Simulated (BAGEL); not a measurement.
# HF/STO-3G (density fitting with qzvpp-jkfit) run of C2H5N (n-methylmethanimine)

Aim: the vertical electron affinity of C2H5N (n-methylmethanimine) at HF/STO-3G (density fitting with qzvpp-jkfit), from 2 runs. 

Program for the calculation: BAGEL 1.2.2.

**What was measured.**

NIST CCCBDB quotes, for the gas: dipole moment 1.53 D.

How close the calculation comes is told at the end.

## 1. The molecule

C2H5N has 8 atoms, charge 0, and is taken as a singlet. As SMILES, `C=NC`. The coordinates come from a PBE0-D4/def2-TZVP relaxation.

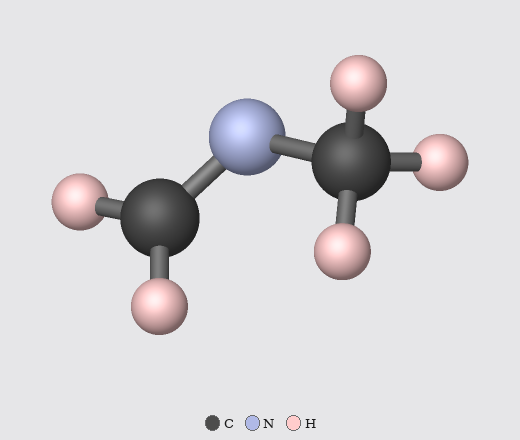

Viewed from a chosen angle; carbon dark grey, nitrogen light blue, hydrogen pink.

## 2. A single-point energy at HF/STO-3G (density fitting with qzvpp-jkfit)

Contents of input.json:

```json
{ "bagel": [

{
  "title": "molecule",
  "basis": "sto-3g",
  "df_basis": "qzvpp-jkfit",
  "angstrom": true,
  "geometry": [
    { "atom": "C", "xyz": [      -0.710300,       0.748600,      -0.789300 ] },
    { "atom": "N", "xyz": [       0.446000,       0.313400,      -0.558400 ] },
    { "atom": "C", "xyz": [       0.623700,      -0.564000,       0.568100 ] },
    { "atom": "H", "xyz": [      -1.585200,       0.492200,      -0.173900 ] },
    { "atom": "H", "xyz": [      -0.872600,       1.413800,      -1.636900 ] },
    { "atom": "H", "xyz": [      -0.302900,      -0.759200,       1.127700 ] },
    { "atom": "H", "xyz": [       1.036200,      -1.514100,       0.218000 ] },
    { "atom": "H", "xyz": [       1.365100,      -0.130600,       1.244700 ] }
  ]
},

{ "title": "hf", "charge": 0 },

{ "title": "print", "file": "orbitals.molden", "orbitals": true }

]}
```

Run with:

```sh
BAGEL_NUM_THREADS=1 BAGEL input.json > input.out
```

The program printed:

```text
* using 1 threads per process

  ===============================================================
  ===============================================================

  *** Geometry ***

  { "atom" : "C", "xyz" : [     -1.342272,      1.414649,     -1.491561 ] },
  { "atom" : "N", "xyz" : [      0.842818,      0.592240,     -1.055223 ] },
  { "atom" : "C", "xyz" : [      1.178622,     -1.065806,      1.073553 ] },
  { "atom" : "H", "xyz" : [     -2.995594,      0.930123,     -0.328623 ] },
  { "atom" : "H", "xyz" : [     -1.648975,      2.671695,     -3.093293 ] },
  { "atom" : "H", "xyz" : [     -0.572398,     -1.434680,      2.131044 ] },
  { "atom" : "H", "xyz" : [      1.958134,     -2.861234,      0.411960 ] },
  { "atom" : "H", "xyz" : [      2.579665,     -0.246798,      2.352142 ] },

  Number of auxiliary basis functions:      317

  Since a DF basis is specified, we compute 2- and 3-index integrals:
    o Being stored without compression. Storage requirement is 0.001 GB

  Number of basis functions:       20
  Number of electrons      :       24

    * METHOD: MOLECULE                             0.09

  *** RHF ***

  === Nuclear Repulsion ===
    72.5132543014

      * DIIS with orbital gradients will be used.

  === RHF iteration (sto-3g) ===
      0       -131.35321106          0.02067140           0.00
      1       -131.39300951          0.01038915           0.00
      2       -131.40427497          0.00191215           0.00
      3       -131.40506225          0.00052497           0.00
      4       -131.40513824          0.00020167           0.00
      5       -131.40515153          0.00001437           0.00
      6       -131.40515158          0.00000304           0.00
      7       -131.40515158          0.00000034           0.00
      8       -131.40515158          0.00000009           0.00
      9       -131.40515158          0.00000003           0.00
     10       -131.40515158          0.00000001           0.00
    * SCF iteration converged.

    * Permanent dipole moment:
           (    0.435054,     0.176404,    -0.370341) a.u.

    * METHOD: HF                                   0.10

    * METHOD: PRINT                                0.00

  ===============================================================
```

It took 0.44 s on 1 thread of Intel Xeon Platinum 8259CL at 2.50GHz (Skylake/Cascade Lake), shared host.

## 3. The doublet anion at the same level

Contents of job.json:

```json
{ "bagel" : [

{
  "title" : "molecule",
  "basis" : "sto-3g",
  "df_basis" : "qzvpp-jkfit",
  "angstrom" : true,
  "geometry" : [
    { "atom" : "C", "xyz" : [   -0.710300,    0.748600,   -0.789300 ] },
    { "atom" : "N", "xyz" : [    0.446000,    0.313400,   -0.558400 ] },
    { "atom" : "C", "xyz" : [    0.623700,   -0.564000,    0.568100 ] },
    { "atom" : "H", "xyz" : [   -1.585200,    0.492200,   -0.173900 ] },
    { "atom" : "H", "xyz" : [   -0.872600,    1.413800,   -1.636900 ] },
    { "atom" : "H", "xyz" : [   -0.302900,   -0.759200,    1.127700 ] },
    { "atom" : "H", "xyz" : [    1.036200,   -1.514100,    0.218000 ] },
    { "atom" : "H", "xyz" : [    1.365100,   -0.130600,    1.244700 ] }
  ]
},
{ "title" : "uhf", "charge" : -1, "nopen" : 1 },
{ "title" : "print", "file" : "orbitals.molden", "orbitals" : true }

]}
```

Run with:

```sh
BAGEL_NUM_THREADS=1 BAGEL job.json > job.out
```

The program printed:

```text
* using 1 threads per process

  ===============================================================
  ===============================================================

  *** Geometry ***

  { "atom" : "C", "xyz" : [     -1.342272,      1.414649,     -1.491561 ] },
  { "atom" : "N", "xyz" : [      0.842818,      0.592240,     -1.055223 ] },
  { "atom" : "C", "xyz" : [      1.178622,     -1.065806,      1.073553 ] },
  { "atom" : "H", "xyz" : [     -2.995594,      0.930123,     -0.328623 ] },
  { "atom" : "H", "xyz" : [     -1.648975,      2.671695,     -3.093293 ] },
  { "atom" : "H", "xyz" : [     -0.572398,     -1.434680,      2.131044 ] },
  { "atom" : "H", "xyz" : [      1.958134,     -2.861234,      0.411960 ] },
  { "atom" : "H", "xyz" : [      2.579665,     -0.246798,      2.352142 ] },

  Number of auxiliary basis functions:      317

  Since a DF basis is specified, we compute 2- and 3-index integrals:
    o Being stored without compression. Storage requirement is 0.001 GB

  Number of basis functions:       20
  Number of electrons      :       24

    * METHOD: MOLECULE                             0.11

  *** Open-shell HF ***

  === Nuclear Repulsion ===
    72.5132543014

      * DIIS with orbital gradients will be used.

  === UHF iteration (sto-3g) ===
      0       -131.07193874          0.04464165           0.01
      1       -131.14256952          0.00950902           0.01
      2       -131.14698783          0.00308986           0.01
      3       -131.14764682          0.00135306           0.01
      4       -131.14796661          0.00063711           0.01
      5       -131.14805735          0.00021059           0.02
      6       -131.14806628          0.00003983           0.01
      7       -131.14806724          0.00001119           0.02
      8       -131.14806749          0.00000235           0.01
      9       -131.14806757          0.00000086           0.02
     10       -131.14806759          0.00000035           0.01
     11       -131.14806760          0.00000012           0.02
     12       -131.14806760          0.00000003           0.02
     13       -131.14806760          0.00000001           0.01
     14       -131.14806760          0.00000001           0.01
    * SCF iteration converged.

    * S^2 (UHF) is 0.7560

    * Permanent dipole moment:
           (   -0.122272,     0.656973,    -0.846857) a.u.

    * METHOD: UHF                                  0.27

    * METHOD: PRINT                                0.00

  ===============================================================
```

It took 0.66 s on 1 thread of Intel Xeon Platinum 8259CL at 2.50GHz (Skylake/Cascade Lake), shared host.

## 4. Outcome

Level: HF/STO-3G (density fitting with qzvpp-jkfit).

| quantity | value |
| --- | --- |
| singlet C2H5N: total energy | -131.40515 Eh |
| singlet C2H5N: dipole moment | 1.52 D |
| singlet C2H5N: HOMO energy | -9.15 eV |
| singlet C2H5N: LUMO energy | 8.25 eV |
| singlet C2H5N: HOMO–LUMO gap | 17.40 eV |
| doublet anion: total energy | -131.14807 Eh |
| doublet anion: ⟨S²⟩ | 0.756 |
| vertical electron affinity (to the doublet anion) | -6.996 eV |

What this shows: The anion lies 7.00 eV (675 kJ/mol) above the neutral: the electron isn't bound at this level, and such a value depends on the basis. Without diffuse functions anions come out too high. Hartree–Fock misses the correlation that binds many anions. At HF/STO-3G: The measured dipole moment is 1.53 D (NIST CCCBDB); the computed value is 0.01 D (0.7 %) too low.
